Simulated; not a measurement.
# Magnetocrystalline anisotropy of CrSiTe3

Wanted: the anisotropy energy of CrSiTe3 on more than one mesh.

Calculated with an electronic-structure code; PBEsol; plane-wave spin-polarised DFT, collinear, default PAW files, self-consistent single point.

### 1. The starting structure

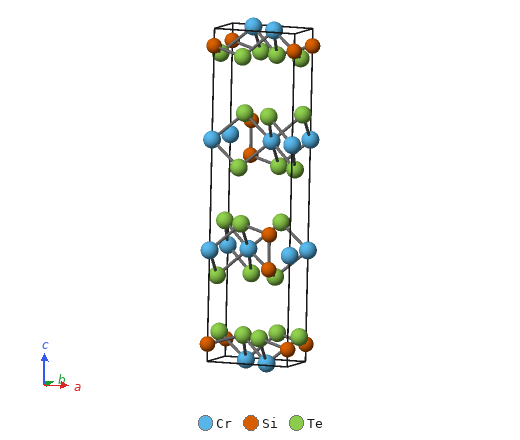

Start, viewed slightly off an axis; chromium blue, silicon orange, tellurium green. This picture shows the conventional cell, with its axes. Bonds to atoms that aren't drawn are left out. Some periodic images of atoms are drawn too.

Coordinates:

```cif
data_structure
_symmetry_space_group_name_H-M 'P 1'
_symmetry_Int_Tables_number 1
_cell_length_a 8.2599
_cell_length_b 8.2599
_cell_length_c 8.2599
_cell_angle_alpha 48.847
_cell_angle_beta 48.847
_cell_angle_gamma 48.847
_cell_volume 293.25
loop_
_atom_site_label
_atom_site_type_symbol
_atom_site_fract_x
_atom_site_fract_y
_atom_site_fract_z
_atom_site_occupancy
Cr1 Cr 0.66619 0.66619 0.66619 1
Cr2 Cr 0.33381 0.33381 0.33381 1
Si3 Si 0.05220 0.05220 0.05220 1
Si4 Si 0.94780 0.94780 0.94780 1
Te5 Te 0.72118 0.07765 0.43975 1
Te6 Te 0.43975 0.72118 0.07765 1
Te7 Te 0.07765 0.43975 0.72118 1
Te8 Te 0.92235 0.56025 0.27882 1
Te9 Te 0.56025 0.27882 0.92235 1
Te10 Te 0.27882 0.92235 0.56025 1
```

### 2. Self-consistent state

The anisotropy is taken about the ferromagnetic state from the start «ferro ++», the lowest with moments of 4 typed orders that finished; other orders were not tried. Wavevectors q are in fractions of the reciprocal vectors of the smallest cell of the crystal, not of the conventional one.

File input.yaml:

```yaml
crystal:
  lattice:
    - [3.4152614328, 1.9718021076, 7.2576780084]
    - [-3.4152614328, 1.9718021076, 7.2576780084]
    - [0.0, -3.9436042152, 7.2576780084]
  atoms:
    - { symbol: Cr, position: [0.6661873, 0.6661873, 0.6661873], spin: 3.0 }
    - { symbol: Cr, position: [0.3338127, 0.3338127, 0.3338127], spin: 3.0 }
    - { symbol: Si, position: [0.05220242, 0.05220242, 0.05220242] }
    - { symbol: Si, position: [0.94779758, 0.94779758, 0.94779758] }
    - { symbol: Te, position: [0.72118351, 0.07765044, 0.43974779] }
    - { symbol: Te, position: [0.43974779, 0.72118351, 0.07765044] }
    - { symbol: Te, position: [0.07765044, 0.43974779, 0.72118351] }
    - { symbol: Te, position: [0.92234956, 0.56025221, 0.27881649] }
    - { symbol: Te, position: [0.56025221, 0.27881649, 0.92234956] }
    - { symbol: Te, position: [0.27881649, 0.92234956, 0.56025221] }
magnetization:
  spin_polarized: true
kpoints:
  mp_grid: { grid: [6, 6, 6] }
hamiltonian:
  xc: pbesol
scf:
  occupations: { method: fermi_dirac, width: 0.05 }
  lower_state_search: "off"
checkpoint:
  write: ground.run
  compress: false
  write_wavefunctions: false
  write_every: 100000
```

Launch:

```console
> dft run input.yaml --threads 8 --pin off --max-ram 15360MiB --backend cpu --events-out ev --progress --plain --runs-dir out
```

Numbers of over 12 decimals in the logs are rounded to 6 here.

Output:

```text
Engine: dft, aarch64-unknown-linux-gnu
Pseudopotentials: kind: paw
Pseudopotential: Cr, paw, valence charge 14, recommended cutoff 420 eV (normal), Cr.paw
Pseudopotential: Si, paw, valence charge 4, recommended cutoff 420 eV (normal), Si.paw
Pseudopotential: Te, paw, valence charge 16, recommended cutoff 420 eV (normal), Te.paw
Functional definition: PBEsol
  exchange = pbesol_x
  correlation = pbesol_c
Crystal: 10 atoms, lattice volume = 293.249 Å³
Basis set: ecut = 420 eV, 5713 PW (Γ)
Bands: 83, of which v1, the nominal top of the filled ones, is band 66 counted from 1 (65 counted from 0)
Symmetry: 6 space group operations
Space group: R-3 (ITA 148), of the structure as read, at distance tolerance 6.6e-5 Å
Magnetic group: BNS 148.17 (UNI 1247), of the structure as read, at distance tolerance 6.6e-5 Å
k-points: 40 of 216
Non-local potential: Cr, projectors of the file, l = 0: 3, l = 1: 2, l = 2: 3, l = 3: 1
Non-local potential: Si, projectors of the file, l = 0: 2, l = 1: 2, l = 2: 2
Non-local potential: Te, projectors of the file, l = 0: 2, l = 1: 2, l = 2: 2, l = 3: 2
PAW form: soft (Blöchl's): semilocal exchange-correlation on the pseudo side does not see the compensation charge
PAW frozen core: Cr, regenerated for the run's functional, and the local potential with it (the file was generated under x = pbe(κ = 0.804, μ = 0.219515), c = pbe(β = 0.066725))
PAW frozen core: Si, regenerated for the run's functional, and the local potential with it (the file was generated under x = pbe(κ = 0.804, μ = 0.219515), c = pbe(β = 0.066725))
PAW frozen core: Te, regenerated for the run's functional, and the local potential with it (the file was generated under x = pbe(κ = 0.804, μ = 0.219515), c = pbe(β = 0.066725))
PAW one-centre angular grid: Cr, 590 points (default); XC on 64 Gauss nodes
PAW one-centre angular grid: Si, 110 points (default); XC on 64 Gauss nodes
PAW one-centre angular grid: Te, 590 points (default); XC on 64 Gauss nodes
Initial density: superposition of atomic densities (chi_scale 0.1, normalization cell)
Starting moments: Σ|m| = 6 μB on 2 of 10 sites
Initial wavefunctions: pseudopotential atomic-orbital guess
Functional: x = pbesol(κ = 0.804, μ = 0.123457), c = pbesol(β = 0.046)
SCF iter   1: F=—  HF=-49354.617962 eV  |F-HF|=—  |Δ(HF+E_count)|=         —  Δρ=5.37e-2 (↑5.37e-2 ↓3.53e-2)  dr2=2.98e1  dr2_m=3.98e-1  M=5.111 μB ∫|m|=5.851 μB  β_m=0.30  ethr=3.10e-3  ⟨swp⟩=7.6  Hψ=27221  notcnv=0  defer=13
preconditioner: auto → Kerker (q_TF=auto, 2.388 Å⁻¹)  [metal: Δε(μ)=0.005 eV  Ē_g=7.893 eV  σ=0.050 eV  W_gap=0.02  n_scr=64 (ndim 8)  ℏωp=16.2 eV  f_vac=0.045  D(μ)=6.38/eV (n_scr^D=34)]
spin=Collinear: Kerker preconditioning applied to the charge; magnetization (m = ρ↑ − ρ↓) channel mixes plain (no charge-response kernel on spin).
SCF iter   2: F=—  HF=-49351.743625 eV  |F-HF|=—  |Δ(HF+E_count)|=    2.87e0  Δρ=2.59e-2 (↑2.59e-2 ↓1.45e-2)  dr2=2.40e0  dr2_m=7.40e-1  M=5.998 μB ∫|m|=7.311 μB  β_m=0.30  ethr=3.10e-3  ⟨swp⟩=3.3  Hψ=14928  notcnv=0  defer=429
Mixer restart at iter 2: flushing history
preconditioner: auto → Resta (q_TF=auto, 2.388 Å⁻¹)  ε∞=5.7  [insulator: Δε(μ)=0.339 eV  Ē_g=7.463 eV  σ=0.050 eV  W_gap=0.93  n_scr=64 (ndim 8)  ℏωp=16.2 eV  f_vac=0.049  D(μ)=0.12/eV (n_scr^D=0)  ε∞_Penn≈5.7]
spin=Collinear: Resta preconditioning applied to the charge; magnetization (m = ρ↑ − ρ↓) channel mixes plain (no charge-response kernel on spin).
spin-set hold released at iteration 2 (the charge has settled, or the pull on large starting moments outlasts its swing): the magnetisation degrees of freedom join the quasi-Newton model from the next iteration; the mixer history was flushed
SCF iter   3: F=—  HF=-49351.594006 eV  |F-HF|=—  |Δ(HF+E_count)|=   1.50e-1  Δρ=1.49e-2 (↑1.11e-2 ↓1.49e-2)  dr2=1.07e0  dr2_m=2.52e-1  M=5.999 μB ∫|m|=7.274 μB  β_m=0.40  ethr=1.82e-3  ⟨swp⟩=2.9  Hψ=8998  notcnv=0  defer=417
SCF iter   4: F=—  HF=-49351.566091 eV  |F-HF|=—  |Δ(HF+E_count)|=   2.79e-2  Δρ=1.32e-2 (↑1.32e-2 ↓7.49e-3)  dr2=5.65e-1  dr2_m=2.02e-1  M=6.000 μB ∫|m|=7.486 μB  β_m=0.61  ethr=8.09e-4  ⟨swp⟩=2.2  Hψ=7810  notcnv=0  defer=417
SCF iter   5: F=—  HF=-49351.560521 eV  |F-HF|=—  |Δ(HF+E_count)|=   5.57e-3  Δρ=2.71e-3 (↑2.71e-3 ↓8.69e-4)  dr2=4.89e-2  dr2_m=2.94e-3  M=6.000 μB ∫|m|=7.659 μB  β_m=0.75  ethr=4.28e-4  ⟨swp⟩=3.0  Hψ=10338  notcnv=0  defer=446
SCF iter   6: F=—  HF=-49351.559024 eV  |F-HF|=—  |Δ(HF+E_count)|=   1.50e-3  Δρ=3.08e-4 (↑3.08e-4 ↓2.92e-4)  dr2=1.22e-3  dr2_m=7.67e-5  M=6.000 μB ∫|m|=7.666 μB  β_m=0.87  ethr=3.70e-5  ⟨swp⟩=2.0  Hψ=7395  notcnv=0  defer=467
SCF iter   7: F=—  HF=-49351.559906 eV  |F-HF|=—  |Δ(HF+E_count)|=   8.82e-4  Δρ=2.53e-4 (↑2.53e-4 ↓1.41e-4)  dr2=5.32e-4  dr2_m=1.32e-5  M=6.000 μB ∫|m|=7.679 μB  β_m=0.94  ethr=9.23e-7  ⟨swp⟩=2.0  Hψ=8405  notcnv=0  defer=467
SCF iter   8: F=—  HF=-49351.559990 eV  |F-HF|=—  |Δ(HF+E_count)|=   8.43e-5  Δρ=8.88e-5 (↑8.88e-5 ↓3.81e-5)  dr2=6.04e-5  dr2_m=2.03e-6  M=6.000 μB ∫|m|=7.687 μB  β_m=0.90  ethr=4.03e-7  ⟨swp⟩=2.0  Hψ=7675  notcnv=0  defer=467
SCF iter   9: F=—  HF=-49351.559886 eV  |F-HF|=—  |Δ(HF+E_count)|=   1.04e-4  Δρ=2.93e-5 (↑2.93e-5 ↓1.75e-5)  dr2=9.80e-6  dr2_m=1.10e-7  M=6.000 μB ∫|m|=7.687 μB  β_m=0.95  ethr=4.58e-8  ⟨swp⟩=2.0  Hψ=7333  notcnv=0  defer=467
SCF iter  10: F=—  HF=-49351.559887 eV  |F-HF|=—  |Δ(HF+E_count)|=   1.14e-6  Δρ=8.42e-6 (↑8.42e-6 ↓2.19e-6)  dr2=4.08e-7  dr2_m=3.75e-8  M=6.000 μB ∫|m|=7.686 μB  β_m=0.97  ethr=7.42e-9  ⟨swp⟩=2.0  Hψ=7580  notcnv=0  defer=467
SCF iter  11: F=-49351.559888 eV  HF=-49351.559888 eV  |F-HF|=4.82e-9  |Δ(HF+E_count)|=   1.06e-7  Δρ=7.52e-7 (↑7.52e-7 ↓6.93e-7)  dr2=1.20e-8  dr2_m=1.23e-10  M=6.000 μB ∫|m|=7.686 μB  ethr=7.58e-11  ⟨swp⟩=3.0  Hψ=14209  notcnv=0
SCF 1 converged in 11 iterations: F = -49351.559888 eV  dr2 = 1.20e-8
[...]
SCF converged after 11 iterations
Magnetization: 5.9999 μB (69.0000 up, 63.0000 down)
Absolute magnetization: 7.6978 μB (∫|ρ↑−ρ↓|, with the PAW one-centre terms)
Spin contamination: 0.3518 ħ² per cell (⟨S²⟩ above its minimum at these occupations)
Per-site moments (μB) at R_I (Å): [(3.067187, 1.152251), (3.067187, 1.152251), (0.022761, 0.937699), (0.022761, 0.937699), (-0.066716, 1.041643), (-0.066716, 1.041643), (-0.066716, 1.041643), (-0.066716, 1.041643), (-0.066716, 1.041643), (-0.066716, 1.041643)]
Free energy (F): -49351.559888 eV
Harris-Foulkes:  -49351.559888 eV  (|F-HF|=4.82e-9)
Internal energy: -49351.559607 eV  (E = F + TS)
E sigma→0 (E₀):  -49351.559747 eV
Entropy (-TS):   -0.000281 eV (-0.028 meV/atom)
Fermi energy:    7.844120 eV
--- Per-component energies (eV) ---
  E_band       = -2221.437364
  E_kinetic    = 1845.433809
  E_local      = -13780.112449  (includes V_loc(G=0)·N_el)
  E_nonlocal   = -1625.329799
  E_hartree    = 7590.288653
  E_xc         = -1121.950162
  E_vxc        = -1067.258853  (∫ρ·V_xc dr)
  E_paw        = -30848.064213  (= ΣΔE_a)
  E_vpaw       = -2774.750575  (= ΣTr[D̂ρ^β])
  E_aug_tail   = -0.000330  (compensation charges beyond the density's cutoff)
  E_ewald      = -11414.457127
  E_core_change = 2.632012  (= ΣΔE_core)
  E_smearing   = -0.000281  (= −TS)
  E_closure    = -0.000000  (closes the sum)
  Σ components = -49351.559888   (vs F -49351.559888, Δ=0.00e0)
```

Wall time 18 s (8 threads of Arm Neoverse V2, shared host); peak memory 2.3 GiB; 1.9 min of CPU time.

Site moment by atom:

```csv
atom,site moment (μB)
Cr1,3.07
Cr2,3.07
Si3,0.02
Si4,0.02
Te5,-0.07
Te6,-0.07
Te7,-0.07
Te8,-0.07
Te9,-0.07
Te10,-0.07
```

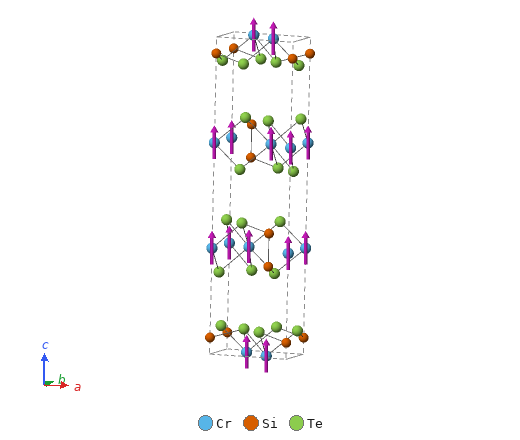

Site moment as arrows, the longest 3.07 μB. Up and down stand for the sign. Arrows give size and sign along the axis of quantisation, drawn up and down the page. Bonds to atoms that aren't drawn are left out. Some periodic images of atoms are drawn too.

### 3. Anisotropy on a 6×6×6 mesh

Without spin–orbit coupling the computed energy does not depend on the moments' direction. This run adds it in second variation and turns the moments along several directions.

Changes to input.yaml since step 2:

```diff
@@ -6,4 +6,4 @@
   atoms:
-    - { symbol: Cr, position: [0.6661873, 0.6661873, 0.6661873], spin: 3.0 }
-    - { symbol: Cr, position: [0.3338127, 0.3338127, 0.3338127], spin: 3.0 }
+    - { symbol: Cr, position: [0.6661873, 0.6661873, 0.6661873], spin: 3.1 }
+    - { symbol: Cr, position: [0.3338127, 0.3338127, 0.3338127], spin: 3.1 }
     - { symbol: Si, position: [0.05220242, 0.05220242, 0.05220242] }
@@ -25,6 +25,8 @@
   lower_state_search: "off"
+output:
+  eigenstates:
+    nscf_kmesh: { grid: [6, 6, 6] }
+    top_band: c132
+    magnetocrystalline_anisotropy: {}
 checkpoint:
-  write: ground.run
-  compress: false
-  write_wavefunctions: false
-  write_every: 100000
+  read: ground.run
```

Output:

```text
Warning: checkpoint.read: spin seed differs: saved …, current …; the loaded state replaces the seed-built initial guess (but the starting_ns of a DFT+U solve that opens without the state's occupation matrices), so the run may converge into the producing seed's basin, or, where the symmetry group that follows from this deck's starting moments and starting_ns does not hold the saved magnetisation, lose that magnetisation at its first build. Where atoms have moved since the state was saved, this difference can also decide whether moments are moved with them. A self-consistent run of this deck without the state starts from its starting moments and, under a DFT+U term, its starting_ns
[...]
Crystal: 10 atoms, lattice volume = 293.249 Å³
Basis set: ecut = 420 eV, 5713 PW (Γ)
Bands: 83, of which v1, the nominal top of the filled ones, is band 66 counted from 1 (65 counted from 0)
Symmetry: 6 space group operations
[...]
k-points: 40 of 216
[...]
Stability of the state it starts from, as read at its close in the collinear treatment: not read negative (Ritz values of 1 − χ₀K, real part plus size of imaginary part, from 0.88 to 0.96, by its mixing steps under the symmetry group of the SCF that read it); its run was given moments
Starting moments: Σ|m| = 6.2 μB on 2 of 10 sites; this step starts from the density that it was given
[...]
iter 1 solved again at ethr=4.05e-7 eV; its pass at ethr=3.10e-3 eV (dr2=5.35e-4 eV) is discarded
SCF iter   1: F=—  HF=-49351.560004 eV  |F-HF|=—  |Δ(HF+E_count)|=         —  Δρ=8.16e-7 (↑8.16e-7 ↓8.03e-7)  dr2=1.26e-8  dr2_m=1.67e-10  M=6.000 μB ∫|m|=7.686 μB  β_m=0.30  ethr=4.05e-7  ⟨swp⟩=3.9  Hψ=44896  notcnv=0
eigensolver tolerance schedule: the retry pair's looser diagonalisation over-reported the residual by 42555.33 of it (diagonalisation noise at an unbounded share of the residual, at the tolerance the schedule requests for it); recorded, not acted on — ethr = c·dr2/N_el stays at c = 1.0e-1
[...]
SCF iter   2: F=—  HF=-49351.559888 eV  |F-HF|=—  |Δ(HF+E_count)|=   1.17e-4  Δρ=6.31e-7 (↑6.31e-7 ↓5.31e-7)  dr2=7.81e-9  dr2_m=1.13e-10  M=6.000 μB ∫|m|=7.686 μB  β_m=0.51  ethr=9.52e-12  ⟨swp⟩=8.6  Hψ=27130  notcnv=0
SCF iter   3: F=-49351.559888 eV  HF=-49351.559888 eV  |F-HF|=2.42e-9  |Δ(HF+E_count)|=   3.92e-9  Δρ=8.34e-7 (↑8.34e-7 ↓5.37e-7)  dr2=8.49e-9  dr2_m=1.01e-10  M=6.000 μB ∫|m|=7.686 μB  ethr=5.92e-12  ⟨swp⟩=1.0  Hψ=14880  notcnv=0
SCF 1 converged in 3 iterations: F = -49351.559888 eV  dr2 = 8.49e-9
[...]
NSCF: frozen V_eff on 40 k-points
Magnetocrystalline anisotropy: 0 of 40 k-points coupled
Magnetocrystalline anisotropy: 21 of 40 k-points coupled
Magnetocrystalline anisotropy: 40 of 40 k-points coupled
SCF converged after 3 iterations
Magnetization: 5.9999 μB (69.0000 up, 63.0000 down)
Absolute magnetization: 7.6978 μB (∫|ρ↑−ρ↓|, with the PAW one-centre terms)
[...]
Per-site moments (μB) at R_I (Å): [(3.067190, 1.152251), (3.067190, 1.152251), (0.022761, 0.937699), (0.022761, 0.937699), (-0.066716, 1.041643), (-0.066716, 1.041643), (-0.066716, 1.041643), (-0.066716, 1.041643), (-0.066716, 1.041643), (-0.066716, 1.041643)]
Free energy (F): -49351.559888 eV
[...]
Internal energy: -49351.559607 eV  (E = F + TS)
E sigma→0 (E₀):  -49351.559747 eV
Entropy (-TS):   -0.000281 eV (-0.028 meV/atom)
Fermi energy:    7.844112 eV
[...]
--- Band table (eV; the first three rows and the last of 80) ---
  k-point 0 ↑: bands = [... 62 lower, 6.5943, 6.6135, 6.6135, 6.7195, 7.1582, 7.5751, 7.5751, 8.6270, ... 13 higher]
  k-point 1 ↑: bands = [... 62 lower, 6.5546, 6.6235, 6.6647, 6.7492, 7.0466, 7.2271, 7.4241, 8.6525, ... 13 higher]
  k-point 2 ↑: bands = [... 62 lower, 6.3986, 6.4955, 6.7370, 6.7797, 6.9177, 6.9924, 7.2876, 8.4277, ... 13 higher]
  k-point 39 ↓: bands = [... 62 lower, 7.4946, 9.1964, 9.2253, 9.2253, 9.5006, 9.5006, 9.5584, 9.8112, ... 13 higher]
```

Wall time 2.1 min (8 threads); peak memory 3.4 GiB; 16 min of CPU time.

Numbers from this step:

* free energy: -49351.5599 eV
* gap by band count: 0.5558 eV
* magnetization: 6.000 μB
* symmetry operations: 6
* final state: ferromagnetic
* kernel scale: 1.039
* Goldstone residual: 0.01360
* uniaxial constants K1, K2: 0.5981, 0.001258 meV
* K1, K2 by tetrahedra: 0.5873, 5.84e-4 meV

(Part 1 of 2 ends here.)

[Logs and program files are shortened in this print: banners, set-up blocks, solver, clock and traceback lines can be left out without a mark of their own.]

[Logs are printed without paths, hosts, clocks, repeated set-up lines and the standing remarks that a program may print on its own settings, such as how far it seeks lower states.]

[Hosts, paths, dates, database ids (printed as entryN), source tags and the programs' standing remarks are cut or masked in the printed files.]

[Where a cell is said to come from a database of computed structures, the database is the Materials Project.]
